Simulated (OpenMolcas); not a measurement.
## Co³⁺: multiconfigurational calculation

- system: Co³⁺, among 8 point charges of −1.6 e at 1.96 Å, cube (Oh), whose field is part of the energies.
- method: state-averaged SS-CASPT2, IPEA shift 0.25, imaginary shift 0.1 hartree, closed shells 3s 3p correlated, active space 6 electrons in the shell 3d, basis ANO-RCC-VDZP, DKH2 scalar Hamiltonian, spin-orbit coupling by RASSI with atomic mean-field integrals (OpenMolcas)

**The input**
```
&GATEWAY
Coord
1

Co 0.0 0.0 0.0
Basis=ANO-RCC-VDZP
Group=XYZ
NoMove
AngMom=0.0 0.0 0.0
AMFI
XField
4 Angstrom 0
1.131607 1.131607 1.131607 -1.600000
1.131607 1.131607 -1.131607 -1.600000
1.131607 -1.131607 1.131607 -1.600000
1.131607 -1.131607 -1.131607 -1.600000
&SEWARD
&RASSCF
FileOrb=start.orb
Symmetry=1
Spin=5
nActEl=6 0 0
Inactive=3 6
Ras2=5 0
CIRoot=5 5 1
SDav=5
CIMx=300
Iter=120 100
PrWF=0.3
OrbListing=Nothing
MaxOrb=0
>>> COPY $Project.JobIph JOB001
&RASSCF
FileOrb=start.orb
Symmetry=1
Spin=3
nActEl=6 0 0
Inactive=3 6
Ras2=5 0
CIRoot=45 45 1
SDav=45
CIMx=300
Iter=120 100
PrWF=0.3
OrbListing=Nothing
MaxOrb=0
>>> COPY $Project.JobIph JOB002
&RASSCF
FileOrb=start.orb
Symmetry=1
Spin=1
nActEl=6 0 0
Inactive=3 6
Ras2=5 0
CIRoot=50 50 1
SDav=50
CIMx=300
Iter=120 100
PrWF=0.3
OrbListing=Nothing
MaxOrb=0
>>> COPY $Project.JobIph JOB003
&RASSI
NrOfJobIphs=3 5 45 50
1 2 3 4 5
1 2 3 4 5 6 7 8 9 10 11 12 13 14 15 16 17 18 19 20 21 22 23 24 25 26 27
28 29 30 31 32 33 34 35 36 37 38 39 40 41 42 43 44 45
1 2 3 4 5 6 7 8 9 10 11 12 13 14 15 16 17 18 19 20 21 22 23 24 25 26 27
28 29 30 31 32 33 34 35 36 37 38 39 40 41 42 43 44 45 46 47 48 49 50
IphNames
JOB001
JOB002
JOB003
EJob
SpinOrbit
DIPRint=1.0
SOCoupling=1000.0
Subsets=2
Property=9
'ANGMOM' 1 'ANGMOM' 2 'ANGMOM' 3 'MLTPL  1' 1 'MLTPL  1' 2 'MLTPL  1' 3
'AMFI' 1 'AMFI' 2 'AMFI' 3
SOProperty=3
'ANGMOM' 1 'ANGMOM' 2 'ANGMOM' 3
>>> COPY JOB001 $Project.JobIph
&CASPT2
Multistate=5 1 2 3 4 5
NoMult
Frozen=2 3
IPEA=0.25
Imaginary=0.1
MaxIter=60
WThr=0.0 0.3 0.05
PrWF=0.5
NoMix
>>> COPY JOB002 $Project.JobIph
&CASPT2
Multistate=45 1 2 3 4 5 6 7 8 9 10 11 12 13 14 15 16 17 18 19 20 21 22
23 24 25 26 27 28 29 30 31 32 33 34 35 36 37 38 39 40 41 42 43 44 45
NoMult
Frozen=2 3
IPEA=0.25
Imaginary=0.1
MaxIter=60
WThr=0.0 0.3 0.05
PrWF=0.5
NoMix
>>> COPY JOB003 $Project.JobIph
&CASPT2
Multistate=50 1 2 3 4 5 6 7 8 9 10 11 12 13 14 15 16 17 18 19 20 21 22
23 24 25 26 27 28 29 30 31 32 33 34 35 36 37 38 39 40 41 42 43 44 45 46
47 48 49 50
NoMult
Frozen=2 3
IPEA=0.25
Imaginary=0.1
MaxIter=60
WThr=0.0 0.3 0.05
PrWF=0.5
NoMix
```

The file start.orb holds starting orbitals from an earlier step. A driver script formed the levels outside the program, from RASSI's spin-orbit matrix and the CASPT2 energies (for multi-state variants, the effective Hamiltonian), averaged over the components of each term or state. The log and the time are those of the CASPT2 step.

Hardware: 1 thread of Arm Neoverse V2, 256 GiB of memory available, shared host.

Launched with:
```bash
OMP_NUM_THREADS=1 MOLCAS_MEM=1689 MOLCAS_PROJECT=a pymolcas a.inp > a.log  # once for each step of the input, in one work folder
```

**Output (extracts)**
```
--- CASPT2 ---
Orbital specifications:
      -----------------------

      Symmetry species                           1   2
                                                ag  au
      Frozen orbitals                            2   3
      Inactive orbitals                          1   3
      Active orbitals                            5   0
      Secondary orbitals                         7  13
      Deleted orbitals                           0   0
      Number of basis functions                 15  19
Type of calculation                        SS-CASPT2
      Fock operator                              state-specific
      IPEA shift                                 0.25
      Real shift                                 0.00
      Imaginary shift                            0.10
      The input orbitals will be transformed to quasi-canonical
Reference energy:       -1400.2232482471
      E2 (Non-variational):      -0.3115438467
      Shift correction:          -0.0000877215
      E2 (Variational):          -0.3116315682
      Total energy:           -1400.5348798153
      Residual norm:              0.0000005611
      Reference weight:           0.95587
      Contributions to the CASPT2 correlation energy
      Active & Virtual Only:         -0.0951906748
      One Inactive Excited:          -0.1502996813
      Two Inactive Excited:          -0.0660534906
Reference energy:       -1400.2232482471
      E2 (Non-variational):      -0.3115436201
      Shift correction:          -0.0000877062
      E2 (Variational):          -0.3116313263
      Total energy:           -1400.5348795734
      Residual norm:              0.0000005275
      Reference weight:           0.95587
      Contributions to the CASPT2 correlation energy
      Active & Virtual Only:         -0.0951905438
      One Inactive Excited:          -0.1502995942
      Two Inactive Excited:          -0.0660534821
::    CASPT2 Root  1     Total energy:  -1400.53487982
::    CASPT2 Root  2     Total energy:  -1400.53487957
::    CASPT2 Root  3     Total energy:  -1400.51852934
::    CASPT2 Root  4     Total energy:  -1400.51852934
::    CASPT2 Root  5     Total energy:  -1400.51852939
--- CASPT2 ---
Orbital specifications:
      -----------------------

      Symmetry species                           1   2
                                                ag  au
      Frozen orbitals                            2   3
      Inactive orbitals                          1   3
      Active orbitals                            5   0
      Secondary orbitals                         7  13
      Deleted orbitals                           0   0
      Number of basis functions                 15  19
Type of calculation                        SS-CASPT2
      Fock operator                              state-specific
      IPEA shift                                 0.25
      Real shift                                 0.00
      Imaginary shift                            0.10
      The input orbitals will be transformed to quasi-canonical
Reference energy:       -1400.1092372517
      E2 (Non-variational):      -0.3156478142
      Shift correction:          -0.0000827409
      E2 (Variational):          -0.3157305552
      Total energy:           -1400.4249678069
      Residual norm:              0.0000005872
      Reference weight:           0.95570
      Contributions to the CASPT2 correlation energy
      Active & Virtual Only:         -0.0947830724
      One Inactive Excited:          -0.1585888933
      Two Inactive Excited:          -0.0622758486
Reference energy:       -1400.1092372517
      E2 (Non-variational):      -0.3156512075
      Shift correction:          -0.0000826823
      E2 (Variational):          -0.3157338899
      Total energy:           -1400.4249711416
      Residual norm:              0.0000005533
      Reference weight:           0.95569
      Contributions to the CASPT2 correlation energy
      Active & Virtual Only:         -0.0947896684
      One Inactive Excited:          -0.1585793794
      Two Inactive Excited:          -0.0622821598
::    CASPT2 Root  1     Total energy:  -1400.42496781
::    CASPT2 Root  2     Total energy:  -1400.42497114
::    CASPT2 Root  3     Total energy:  -1400.42497085
::    CASPT2 Root  4     Total energy:  -1400.42109134
::    CASPT2 Root  5     Total energy:  -1400.42088399
::    CASPT2 Root  6     Total energy:  -1400.41515003
::    CASPT2 Root  7     Total energy:  -1400.41528006
::    CASPT2 Root  8     Total energy:  -1400.41526755
::    CASPT2 Root  9     Total energy:  -1400.41847319
::    CASPT2 Root 10     Total energy:  -1400.41848514
::    CASPT2 Root 11     Total energy:  -1400.41859811
::    CASPT2 Root 12     Total energy:  -1400.41166088
::    CASPT2 Root 13     Total energy:  -1400.41171724
::    CASPT2 Root 14     Total energy:  -1400.41174404
::    CASPT2 Root 15     Total energy:  -1400.41285877
::    CASPT2 Root 16     Total energy:  -1400.40503190
::    CASPT2 Root 17     Total energy:  -1400.40508208
::    CASPT2 Root 18     Total energy:  -1400.40511797
::    CASPT2 Root 19     Total energy:  -1400.39708036
::    CASPT2 Root 20     Total energy:  -1400.39305750
::    CASPT2 Root 21     Total energy:  -1400.39302261
::    CASPT2 Root 22     Total energy:  -1400.39270951
::    CASPT2 Root 23     Total energy:  -1400.39003091
::    CASPT2 Root 24     Total energy:  -1400.39028076
::    CASPT2 Root 25     Total energy:  -1400.39103586
::    CASPT2 Root 26     Total energy:  -1400.39103229
::    CASPT2 Root 27     Total energy:  -1400.39099268
::    CASPT2 Root 28     Total energy:  -1400.38000835
::    CASPT2 Root 29     Total energy:  -1400.37998252
::    CASPT2 Root 30     Total energy:  -1400.37993680
--- CASPT2 ---
Orbital specifications:
      -----------------------

      Symmetry species                           1   2
                                                ag  au
      Frozen orbitals                            2   3
      Inactive orbitals                          1   3
      Active orbitals                            5   0
      Secondary orbitals                         7  13
      Deleted orbitals                           0   0
      Number of basis functions                 15  19
Type of calculation                        SS-CASPT2
      Fock operator                              state-specific
      IPEA shift                                 0.25
      Real shift                                 0.00
      Imaginary shift                            0.10
      The input orbitals will be transformed to quasi-canonical
Reference energy:       -1400.0510725915
      E2 (Non-variational):      -0.3173266782
      Shift correction:          -0.0000849715
      E2 (Variational):          -0.3174116497
      Total energy:           -1400.3684842413
      Residual norm:              0.0000003900
      Reference weight:           0.95503
      Contributions to the CASPT2 correlation energy
      Active & Virtual Only:         -0.0945491266
      One Inactive Excited:          -0.1642501625
      Two Inactive Excited:          -0.0585273890
Reference energy:       -1400.0510725915
      E2 (Non-variational):      -0.3175333480
      Shift correction:          -0.0000862447
      E2 (Variational):          -0.3176195926
      Total energy:           -1400.3686921842
      Residual norm:              0.0000003948
      Reference weight:           0.95500
      Contributions to the CASPT2 correlation energy
      Active & Virtual Only:         -0.0945817796
      One Inactive Excited:          -0.1643573147
      Two Inactive Excited:          -0.0585942537
::    CASPT2 Root  1     Total energy:  -1400.36848424
::    CASPT2 Root  2     Total energy:  -1400.36869218
::    CASPT2 Root  3     Total energy:  -1400.36824035
::    CASPT2 Root  4     Total energy:  -1400.36824574
::    CASPT2 Root  5     Total energy:  -1400.36854307
::    CASPT2 Root  6     Total energy:  -1400.36434732
::    CASPT2 Root  7     Total energy:  -1400.36390338
::    CASPT2 Root  8     Total energy:  -1400.36415987
::    CASPT2 Root  9     Total energy:  -1400.36390410
::    CASPT2 Root 10     Total energy:  -1400.36250291
::    CASPT2 Root 11     Total energy:  -1400.36046083
::    CASPT2 Root 12     Total energy:  -1400.36068576
::    CASPT2 Root 13     Total energy:  -1400.36082035
::    CASPT2 Root 14     Total energy:  -1400.35122524
::    CASPT2 Root 15     Total energy:  -1400.35125168
::    CASPT2 Root 16     Total energy:  -1400.35127606
::    CASPT2 Root 17     Total energy:  -1400.34931169
::    CASPT2 Root 18     Total energy:  -1400.34907990
::    CASPT2 Root 19     Total energy:  -1400.33390923
::    CASPT2 Root 20     Total energy:  -1400.33392383
::    CASPT2 Root 21     Total energy:  -1400.33352197
::    CASPT2 Root 22     Total energy:  -1400.33712134
::    CASPT2 Root 23     Total energy:  -1400.32084571
::    CASPT2 Root 24     Total energy:  -1400.33721525
::    CASPT2 Root 25     Total energy:  -1400.33725201
::    CASPT2 Root 26     Total energy:  -1400.32184976
::    CASPT2 Root 27     Total energy:  -1400.32182377
::    CASPT2 Root 28     Total energy:  -1400.32177320
::    CASPT2 Root 29     Total energy:  -1400.28878948
::    CASPT2 Root 30     Total energy:  -1400.28881788
```

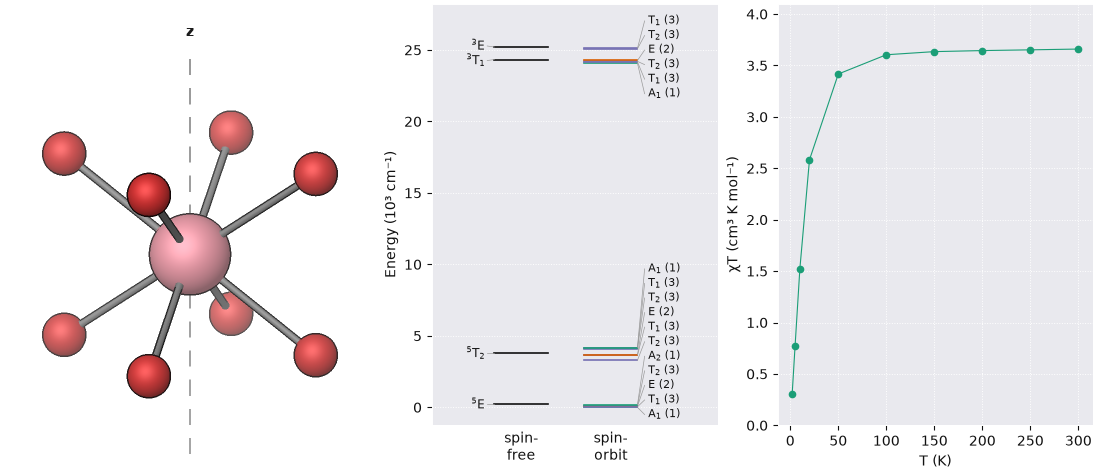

**Figure 1.** Co³⁺ (3d⁶) among 8 point charges of −1.6 e at 1.96 Å, arranged as: cube (Oh), with its levels and susceptibility. Labels give the representation in O, Td, D4 or D3 as the site allows (double group for half-integer spin) where it could be assigned and, in brackets, the degeneracy; spin-free states, where drawn, share the zero of the spin-orbit levels. Powder susceptibility by Van Vleck's formula. The ground level is A₁, non-degenerate, 100 % from states of spin multiplicity 5. The next level lies at 36 cm⁻¹ (T₁). The lowest spin-free state is ⁵E, from the free-ion D term; of the same spin there follows at 3,590 cm⁻¹ (⁵T₂) above it. χT is 0.309 cm³ K mol⁻¹ at 2 K and 3.66 at 300 K, an effective moment of 5.41 μB.

**Results in brief**

- outcome: converged; degenerate states are split by up to 278 cm⁻¹
- energy of the lowest spin-free term: −1400.53488 hartree
- energy of the lowest spin-orbit level: −1400.53582 hartree
- CASPT2 correlation energy: −0.3116 hartree
- largest spread among components of a term: 277.9 cm⁻¹
- lowest reference weight: 0.945
- wall time: 4.9 s

**Notes**

The components of ³T1, which symmetry makes degenerate, are split by 278 cm⁻¹ in CASPT2, and those of 11 more by over 50 cm⁻¹. This is an artefact; the levels of such states rest on averages and are uncertain by about as much. Caveats: orbital doublet at a regular site, Jahn-Teller distortion not allowed for; point charges lack covalency, field too small at true ligand charges; small active space favours high spin, ground spin may be wrong.
